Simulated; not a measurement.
# MnRh: exchange against strain, a fit and a prediction

One exchange coupling of MnRh was computed for several values of isotropic strain. Fit a simple law to all rows but one, and predict the row left out.

Method: PBEsol; plane-wave spin-polarised DFT, collinear, PAW, exchange couplings from one run's states; PAW set soft_1.

In doubt: couplings from runs with rigid moments are approximate, which bears on exchange couplings and what follows from them.

### Step 1. Set-up

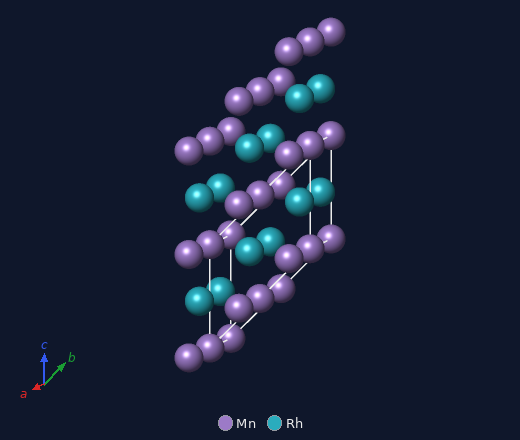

Start, viewed slightly off an axis; manganese light purple, rhodium blue. 2×1×2 cells are drawn. Some periodic images of atoms are drawn too.

Structure file:

```cif
data_structure
_symmetry_space_group_name_H-M 'P 1'
_symmetry_Int_Tables_number 1
_cell_length_a 3.0440
_cell_length_b 6.0880
_cell_length_c 4.3049
_cell_angle_alpha 45.000
_cell_angle_beta 90.000
_cell_angle_gamma 90.000
_cell_volume 56.41
loop_
_atom_site_label
_atom_site_type_symbol
_atom_site_fract_x
_atom_site_fract_y
_atom_site_fract_z
_atom_site_occupancy
Mn1 Mn 0.00000 0.00000 0.00000 1
Mn2 Mn 0.00000 0.50000 0.00000 1
Rh3 Rh 0.50000 0.00000 0.50000 1
Rh4 Rh 0.50000 0.50000 0.50000 1
```

### Step 2. The reference run

Input file input.yaml:

```yaml
crystal:
  lattice:
    - [3.044, 0.0, 0.0]
    - [0.0, 6.088, 0.0]
    - [0.0, 3.044, 3.044]
  atoms:
    - { symbol: Mn, position: [0.0, 0.0, 0.0], spin: 3.5 }
    - { symbol: Mn, position: [0.0, 0.5, 0.0], spin: -3.5 }
    - { symbol: Rh, position: [0.5, 0.0, 0.5] }
    - { symbol: Rh, position: [0.5, 0.5, 0.5] }
magnetization:
  spin_polarized: true
kpoints:
  mp_grid: { grid: [14, 7, 14] }
  band_path:
    path:
      - [0.0, 0.0, 0.0]
      - [0.0, -0.5, 0.0]
      - [0.0, -1.0, -0.5]
      - [0.0, 0.0, 0.0]
      - [-0.5, 0.0, 0.0]
      - [-0.5, -0.5, 0.0]
      - [-0.5, -1.0, -0.5]
    npoints: 11
hamiltonian:
  xc: pbesol
  pseudopotentials: { kind: paw, paw: { folder: soft_1 }, xc_functional: pbe }
scf:
  occupations: { method: fermi_dirac, width: 0.1 }
  lower_state_search: "off"
output:
  write_bands: true
  eigenstates:
    nscf_kmesh: { grid: [14, 7, 14] }
    top_band: c64
    exchange_couplings: { magnetic: [{ species: Mn }], moments: rigid }
checkpoint:
  read: ground.run
```

Launch:

```bash
dft run input.yaml --threads 4 --pin off --max-ram 8192MiB --backend cpu --events-out ev --progress --plain --runs-dir out
```

Numbers of over 12 decimals in the logs are rounded to 6 here.

What it wrote:

```text
Engine: dft, aarch64-unknown-linux-gnu
Pseudopotentials: kind: paw
Pseudopotential: Mn, paw, valence charge 15, recommended cutoff 420 eV (normal), soft_1/Mn.paw
Pseudopotential: Rh, paw, valence charge 17, recommended cutoff 420 eV (normal), soft_1/Rh.paw
Functional definition: PBEsol
  exchange = pbesol_x
  correlation = pbesol_c
Crystal: 4 atoms, lattice volume = 56.411 Å³
[...]
k-point 0 ↑: bands = [... 28 lower, 17.8498, 18.2161, 18.6327, 18.6327, 18.8061, 18.8061, 19.8306, 19.8856, ... 7 higher]
  k-point 1 ↑: bands = [... 28 lower, 17.6302, 17.8054, 18.5303, 18.5929, 18.6465, 19.1108, 19.7812, 19.8807, ... 7 higher]
  k-point 2 ↑: bands = [... 28 lower, 16.9102, 17.6119, 18.2502, 18.3570, 18.4758, 19.2351, 19.6455, 19.9043, ... 7 higher]
  k-point 159 ↓: bands = [... 28 lower, 17.1675, 17.2485, 17.5021, 18.0746, 18.8133, 19.1750, 19.7782, 20.5504, ... 7 higher]
[key lines of the parts left out:]
SCF converged after 2 iterations
Magnetization: 0.0000 μB (32.0000 up, 32.0000 down)
Free energy (F): -20415.346618 eV
Fermi energy:    18.229743 eV
```

It took 52 s on 4 threads of Arm Neoverse V2, shared host; peak memory 1.2 GiB.

The state is antiferromagnetic, the couplings are taken by the formula for rigid moments, and E = −Σ J_ij e_i·e_j over ordered pairs of unit vectors. The series follows the Mn–Mn pairs at 3.04 Å that are the strongest in this run (other pairs at that distance have -5.21 to -5.21 meV and are not followed). The other runs scale the cell and the atoms with it by 1 + ε, without relaxing, and converge the same order anew.

### Step 3. The series

| strain ε (%) | J (meV) | mean-field temperature (K) | largest moment (μB) | cheapest rotation on the mesh | gap |
| --- | --- | --- | --- | --- | --- |
| -4 | -10.94 | 408 | 3.18 | negative | none |
| -2 | -9.539 | 336 | 3.36 | negative | none |
| -1 | ? | ? | ? | ? | ? |
| 0 | -7.962 | 284 | 3.53 | negative | none |
| +1 | -7.158 | 262 | 3.61 | negative | none |
| +2 | -6.428 | 241 | 3.68 | negative | none |
| +4 | -5.244 | 203 | 3.81 | negative | none |

The cheapest rotation is the lowest energy of a small turn of the moments; a negative one marks a state that is not the lowest by its couplings. Wanted: J at strain ε = -1 %.

### Step 4. The fit

J is a net of several terms, and no law is assured; as a first guess try a power of the distance, |J| ∝ d^(−n), a straight line of ln|J| against ln(1 + ε): ln|J| = a + b ln(1 + ε), with n = −b.

| x = ln(1 + ε) | y = ln\|J\| | x − x̄ | y − ȳ | fit |
| --- | --- | --- | --- | --- |
| -0.04082 | 2.392 | -0.0421 | 0.358 | 2.426 |
| -0.02020 | 2.255 | -0.0215 | 0.221 | 2.234 |
| 0 | 2.075 | -0.00132 | 0.0399 | 2.047 |
| 0.009950 | 1.968 | 0.00863 | -0.0665 | 1.955 |
| 0.01980 | 1.861 | 0.0185 | -0.174 | 1.863 |
| 0.03922 | 1.657 | 0.0379 | -0.378 | 1.683 |

With x̄ = 0.001325 and ȳ = 2.035, least squares gives b = Σ(x − x̄)(y − ȳ)/Σ(x − x̄)² = -9.278 and a = ȳ − b x̄ = 2.047. At x = -0.01005 the line gives y = 2.140, so J = -8.50 meV.

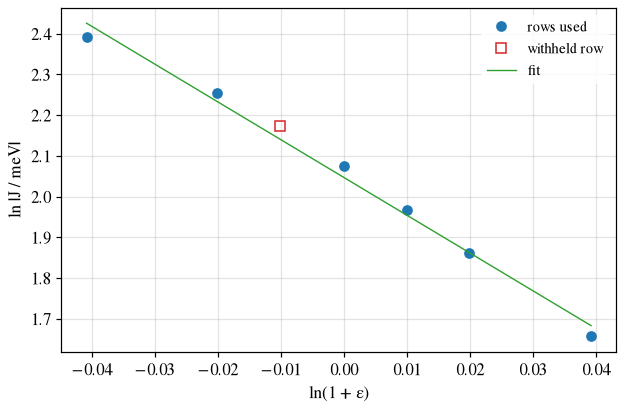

The straight-line fit, with the withheld run beside it.

### Step 5. Results

| Property | Result |
| --- | --- |
| J predicted by the fit | -8.50 meV |
| J of the withheld run | -8.78 meV |
| mean-field temperature of the withheld run | 309 K |
| largest moment of the withheld run | 3.45 μB |
| its cheapest rotation and gap | negative, none |

The fit predicts -8.50 meV, and the withheld run gave -8.78 meV: a miss of 3.1 %. The line holds the rows used within 4 % of J. The mean exponent is n = 9.3; between neighbouring rows it runs from 6.6 to 11. In 7 of the 7 runs the program gave no Tyablikov temperature (state not lowest). In every row the state is not the lowest by its own couplings, so another order may lie lower. Where the cheapest rotation is negative the state is not the lowest by its own couplings, or nearly so, and the mean-field temperature can be that of another order; the fit is made on J alone. At constrained moments the reference run gives -5.80 meV for these pairs.

To bear in mind: Computed site moments are counted inside spheres whose size follows the cell. Couplings at rigid moments can miss size and sign. Atoms were strained with the cell and not relaxed. Temperatures are mean-field values for classical spins, which lie above the model's own transition. Against total energies, these couplings put the other orders at 47 meV («ferro +», self-consistent 3.1), 37 meV («antiferro q=(1/2,1/2,1/2) +−», self-consistent 64) and 87 meV («antiferro q=(0,0,1/2) +−», self-consistent 92) a magnetic atom above «antiferro q=(0,1/2,1/2) +−» (free energies at a smearing of 0.1 eV; pairs out to 10.5 Å, the last 1 Å of which moves the sums by up to 5.1 meV; q in fractions of the reciprocal vectors of the smallest cell). Against total energies at zero width, «ferro +» would lie lowest, so the choice of state hangs on the smearing. The cell is a database entry; whether it is the phase that this substance takes at low temperature was not checked, so the results belong to this structure alone. The program's own search for lower states was off in the run that this rests on.

[Logs and program files are shortened in this print: banners, set-up blocks, solver, clock and traceback lines can be left out without a mark of their own.]

[Logs are printed without paths, hosts, clocks, repeated set-up lines and the standing remarks that a program may print on its own settings, such as how far it seeks lower states.]

[Hosts, paths, dates, database ids (printed as entryN), source tags and the programs' standing remarks are cut or masked in the printed files.]

[Where a cell is said to come from a database of computed structures, the database is the Materials Project.]
